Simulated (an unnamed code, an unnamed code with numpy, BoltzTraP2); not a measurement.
# Carriers in AlP, part 2 of 3

Aim: where do the bands of AlP have their extrema, how heavy are electrons and holes, and what Seebeck coefficient follows?

unnamed code; DFT LDA, scalar-relativistic, plane waves, PAW.

So far, gap on the ground-state mesh (eV): step 2 (a first look on a coarse mesh) 1.43; step 3 (k-mesh 8×8×8, smearing width 0.02 eV) 1.44; step 5 (k-mesh 8×8×8, smearing width 0.01 eV, other band count) 1.44.

The database entry behind the starting cell differs from later determinations by our own check (0.1 to 0.3 % short, probably kX units), so it need not match the best structure at ambient conditions.

### 6. Transport from the interpolated bands

The bands are interpolated by star functions and summed on a fine mesh. With rigid bands and one relaxation time τ, the Seebeck coefficient is free of τ and the conductivities scale with it.

This step: DFT LDA, scalar-relativistic, plane waves, PAW (unnamed code with numpy post-processing).

Numbers from this step:

```
hole density-of-states mass at 300 K     : 2.33 m_e, all valleys
electron density-of-states mass at 300 K : 0.768 m_e, all valleys; rough where light
gap used                                 : 1.438 eV
```

Rigid bands, constant relaxation time; rows that the mesh does not resolve are left out; x, y and z agree. Transport, by row, the first 40 of 48 rows:

```
T (K)  doping (cm^-3, + holes)  mu - E_VBM (eV)  S x (uV/K)  sigma/tau x (1/(Ω m s))  kappa_e/tau x (W/(m K s))  S² sigma/tau x (W/(m K² s))  R_H, B along z (cm³/C)  Lorenz number (1e-8 V²/K²)  conductivity mass (m_e)  minority/majority carriers  mean S with tau ~ 1/DOS (uV/K)
  300                 -1.00e21            1.844       -28.2                  6.46e19                    4.70e14                      5.15e10                -0.00463                        2.42                    0.436                    9.40e-33                           -11.5
  300                 -3.00e20            1.636         -53                  2.21e19                    1.55e14                      6.21e10                 -0.0182                        2.34                    0.382                    9.90e-29                           -27.4
  300                 -1.00e20            1.532       -98.3                  8.01e18                    5.17e13                      7.75e10                 -0.0565                        2.15                    0.352                    1.60e-26                           -63.4
  300                 -3.00e19            1.468      -175.5                  2.51e18                    1.48e13                      7.72e10                   -0.19                        1.96                    0.337                    6.50e-25                            -132
  300                 -1.00e19            1.429      -261.3                  8.47e17                    4.76e12                      5.78e10                  -0.569                        1.87                    0.333                    8.70e-24                          -214.5
  300                 -3.00e18            1.394      -361.9                  2.55e17                    1.40e12                      3.34e10                    -1.9                        1.83                    0.331                    1.10e-22                          -313.6
  300                 -1.00e18            1.365      -455.6                  8.52e16                    4.66e11                      1.77e10                   -5.69                        1.82                    0.331                    1.00e-21                          -406.9
  300                 -1.00e17            1.305      -653.7                  8.52e15                    4.65e10                       3.64e9                   -56.9                        1.82                    0.331                    1.10e-19                          -604.7
  300                  1.00e17           0.1756       803.2                  5.29e15                    2.57e10                       3.41e9                    55.2                        1.62                    0.533                    1.10e-19                           766.6
  300                  1.00e18           0.1159       604.8                  5.29e16                    2.57e11                      1.93e10                    5.51                        1.62                    0.533                    1.10e-21                           568.3
  300                  3.00e18           0.0874       510.2                  1.59e17                    7.72e11                      4.13e10                    1.84                        1.62                    0.533                    1.20e-22                           473.9
  300                  1.00e19           0.0556       406.7                  5.28e17                    2.58e12                      8.74e10                   0.549                        1.63                    0.533                    1.00e-23                           371.2
  300                  3.00e19           0.0254       312.7                  1.58e18                    7.84e12                      1.55e11                   0.182                        1.65                    0.534                    1.10e-24                           279.2
  300                  1.00e20          -0.0119       211.6                  5.24e18                    2.72e13                      2.34e11                  0.0532                        1.73                    0.538                    7.60e-26                           182.4
  300                  3.00e20          -0.0583         127                  1.51e19                    8.87e13                      2.44e11                  0.0169                        1.95                    0.558                    4.20e-27                           100.3
  300                  1.00e21          -0.1491        64.1                  4.60e19                    3.14e14                      1.89e11                  0.0047                        2.27                    0.612                    3.80e-29                            42.2
  600                 -1.00e21            1.836       -56.6                  6.42e19                    9.16e14                      2.06e11                -0.00459                        2.38                    0.439                    9.80e-17                           -24.7
  600                 -3.00e20            1.623      -101.9                  2.16e19                    2.84e14                      2.24e11                 -0.0178                        2.19                    0.391                    2.00e-14                           -59.4
  600                 -1.00e20            1.508      -168.9                  7.68e18                    9.26e13                      2.19e11                 -0.0556                        2.01                    0.367                    5.60e-13                          -120.2
  600                 -3.00e19            1.422      -260.7                  2.37e18                    2.71e13                      1.61e11                  -0.187                        1.91                    0.357                    9.80e-12                          -208.4
  600                 -1.00e19            1.358      -351.7                  7.96e17                    8.94e12                      9.85e10                  -0.563                        1.87                    0.354                    1.00e-10                          -298.1
  600                 -3.00e18            1.294      -454.2                  2.40e17                    2.67e12                      4.94e10                   -1.88                        1.86                    0.353                     1.20e-9                          -400.1
  600                 -1.00e18            1.236      -548.4                  8.00e16                    8.90e11                      2.41e10                   -5.63                        1.85                    0.352                     1.10e-8                          -494.3
  600                 -1.00e17            1.117      -746.7                  8.00e15                    8.90e10                       4.46e9                   -56.3                        1.85                    0.352                     1.10e-6                          -692.5
  600                  1.00e17           0.4067       883.9                  4.92e15                    5.07e10                       3.84e9                    50.7                        1.72                    0.573                     1.10e-6                           846.6
  600                  1.00e18           0.2876       685.5                  4.92e16                    5.07e11                      2.31e10                    5.07                        1.72                    0.573                     1.10e-8                           648.2
  600                  3.00e18           0.2306       590.9                  1.47e17                    1.52e12                      5.15e10                    1.69                        1.72                    0.573                     1.20e-9                           553.6
  600                  1.00e19           0.1679       487.3                  4.91e17                    5.08e12                      1.17e11                   0.506                        1.72                    0.574                    1.10e-10                           450.1
  600                  3.00e19           0.1097       393.1                  1.47e18                    1.53e13                      2.27e11                   0.168                        1.73                    0.575                    1.20e-11                           356.1
  600                  1.00e20           0.0427       291.2                  4.87e18                    5.17e13                      4.12e11                    0.05                        1.77                    0.579                    9.50e-13                           254.6
  600                  3.00e20          -0.0276       201.9                  1.43e19                    1.60e14                      5.84e11                  0.0163                        1.86                    0.591                    8.10e-14                           166.2
  600                  1.00e21          -0.1358       117.4                  4.53e19                    5.59e14                      6.24e11                 0.00465                        2.06                    0.623                    3.00e-15                            85.5
  900                 -1.00e21            1.823       -84.2                  6.37e19                    1.33e15                      4.51e11                -0.00451                        2.33                    0.443                    3.00e-11                           -40.2
  900                 -3.00e20              1.6      -143.7                  2.10e19                    4.03e14                      4.34e11                 -0.0173                        2.13                    0.402                     1.80e-9                           -90.6
  900                 -1.00e20            1.468      -220.1                  7.35e18                    1.32e14                      3.56e11                 -0.0541                           2                    0.383                     2.90e-8                          -163.3
  900                 -3.00e19            1.356      -316.6                  2.25e18                    3.92e13                      2.25e11                  -0.182                        1.94                    0.376                     4.10e-7                            -258
  900                 -1.00e19            1.266      -409.1                  7.54e17                    1.30e13                      1.26e11                  -0.549                        1.92                    0.374                     3.90e-6                          -349.9
  900                 -3.00e18             1.17        -512                  2.27e17                    3.92e12                      5.95e10                   -1.83                        1.92                    0.373                     4.50e-5                          -452.7
  900                 -1.00e18            1.085      -605.9                  7.57e16                    1.37e12                      2.78e10                   -5.49                        2.01                    0.372                     4.10e-4                          -546.9
  900                 -1.00e17           0.9088      -755.7                  8.05e15                    7.91e11                       4.60e9                   -49.9                        10.9                        -                       0.038                          -733.1
```

Mean of the diagonal. Table of Seebeck coefficient by p-type doping:

| p-type doping (cm^-3) | 300 K (μV/K) | 600 K (μV/K) | 900 K (μV/K) |
| --- | --- | --- | --- |
| 1.0e17 | 803 | 884 | 816 |
| 1.0e18 | 605 | 686 | 736 |
| 3.0e18 | 510 | 591 | 642 |
| 1.0e19 | 407 | 487 | 539 |
| 3.0e19 | 313 | 393 | 445 |
| 1.0e20 | 212 | 291 | 342 |
| 3.0e20 | 127 | 202 | 251 |
| 1.0e21 | 64.1 | 117 | 159 |

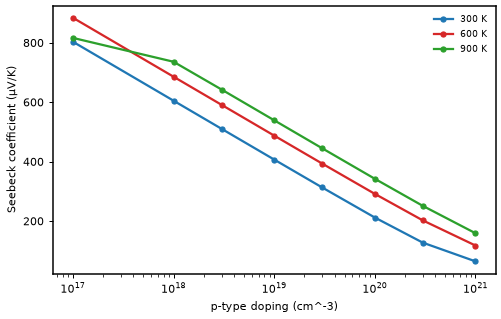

Seebeck coefficient against p-type doping.

The density of states by energy, zero at the valence-band maximum; read off at these points:

```
energy (eV)  density of states (states/eV/cell)
      -1.50                                1.67
      -1.25                                1.58
      -1.00                                 1.5
      -0.75                                1.36
      -0.50                                0.81
      -0.25                               0.502
       0.00                               0.023
       0.25                                   0
       0.50                                   0
       0.75                                   0
       1.00                                   0
       1.25                                   0
       1.50                               0.043
       1.75                               0.142
       2.00                               0.217
       2.25                               0.342
       2.50                               0.544
       2.75                               0.763
```

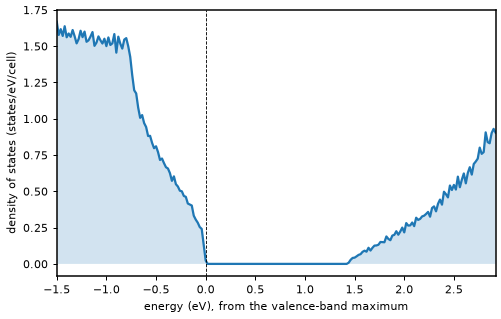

Density of states, plotted against energy.

Settings: bands on 20×20×20 points, 1607 star functions (5 a point), sums on 120×120×120; no shift of the gap.

The thermal density-of-states mass of electrons, 0.77 mₑ, agrees with 0.74 mₑ from the curvature and the valley count.

### 7. The same bands in BoltzTraP2

A public code on the same bands checks the own sums.

This step: DFT LDA, scalar-relativistic, plane waves, PAW; rigid bands, constant relaxation time (BoltzTraP2 26.3.1).

On the command line:

```
$ btp2 -vv -n 2 interpolate -m 8 -e -0.1 -E 0.1 boltztrap.boltztrap
$ btp2 -vv -n 2 integrate interpolation.bt2 300:1000:300
```

Numbers of over 12 decimals in the logs are rounded to 6 here.

Output:

```text
[... loader messages cut ...]
INFO    │ successfully loaded a VASP calculation
INFO    │ Fermi energy: 0.206979
INFO    │ Number of independent second-order linear response tensors: 1
INFO    │ Nvalence (before BANDANA) = 8.0
INFO    │ BANDANA output
INFO    │ 1 -0.025171 0.180566 True
INFO    │ 2 0.048516 0.180566 True
INFO    │ 3 0.075307 0.180566 True
INFO    │ 4 0.233392 0.339056 True
INFO    │ 5 0.266223 0.423362 True
INFO    │ Nvalence (after BANDANA chops off low and high lying bands) = 6.0
INFO    │ there are 256 irreducible k points in the input
INFO    │ 2048 irreducible k points have been requested
INFO    │ 48 unique rotations
INFO    │ 98304 total k points in the sphere
INFO    │ 2374 irreducible k points have been generated
INFO    │ the interpolation took 1.05 s
INFO    │ about to save the results to <dir>
INFO    │ saving the results took 0.144 s
INFO    │ successfully loaded a BT2 calculation
INFO    │ Fermi energy: 0.206979
INFO    │ sucessfully loaded interpolation.bt2
INFO    │ rebuilding the bands took 1.04 s
INFO    │ computing the DOS took 0.64 s
INFO    │ smoothing the DOS took 0.000809 s
INFO    │ Temperatures: [300. 600. 900.]
INFO    │ Fermi level from DFT: 0.206979
INFO    │ Refined Fermi level: 0.206994
INFO    │ Intrinsic chemical potential for each T: [0.20699429 0.20699429 0.20699429]
INFO    │ Chemical potentials: [0.00126376 0.00173834 0.00221293 0.00268751 0.00316209 0.00363667
INFO    │  ...
INFO    │ computing the FD moments took 0.318 s
INFO    │ trace output file: interpolation.trace
INFO    │ conductivity/seebeck output file: interpolation.condtens
INFO    │ Hall coefficient output file: interpolation.halltens
INFO    │ JSON output file: interpolation.btj
```

Elapsed: 7.1 s, on 2 threads of Arm Neoverse V1, shared host; peak memory 0.62 GiB; 8.3 s of CPU time.

(Part 2 of 3 ends here.)

[Launcher and loader lines and one remark on files are left out of these logs.]

[Logs are printed without paths, hosts, clocks, repeated set-up lines and the standing remarks that a program may print on its own settings, such as how far it seeks lower states.]

[Hosts, paths, dates, database ids (printed as entryN), source tags and the programs' standing remarks are cut or masked in the printed files.]
